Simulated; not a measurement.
# S vacancy in Li₉S₃N: how the atoms around it move

An S vacancy in Li₉S₃N, a crystal with space group Pm3̄m: charge state −1, in a supercell of 103 atoms whose total spin moment was set to 1 μB. The atoms were relaxed with PBEsol.

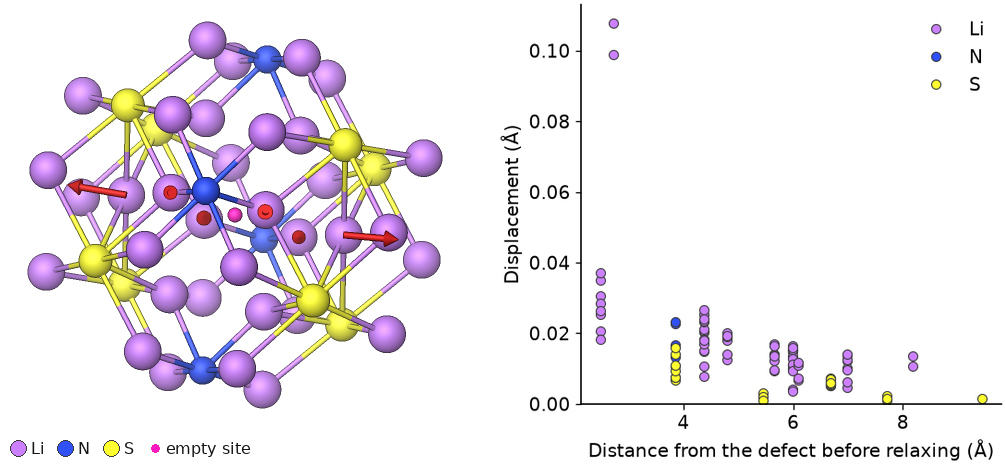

Left: the surroundings of the defect before relaxing, with arrows 14 times as long as the displacements. Right: how far each atom moves.

The nearest neighbours of the empty site are ten Li. Some of them move toward it and others away: Li from 2.48–2.73 Å to 2.45–2.83 Å. The largest displacement is 0.11 Å; beyond 5.5 Å, half the shortest distance between a defect and its periodic image, no atom moves by more than 0.02 Å.

The run (relaxation of atoms, PBEsol, spin-polarised, Li72S23N8, 103 atoms, charge -1, k-mesh 1×1×1, cutoff 420 eV) took 1.9 min on 4 threads of Intel Xeon 6975P-C (Granite Rapids), shared host.
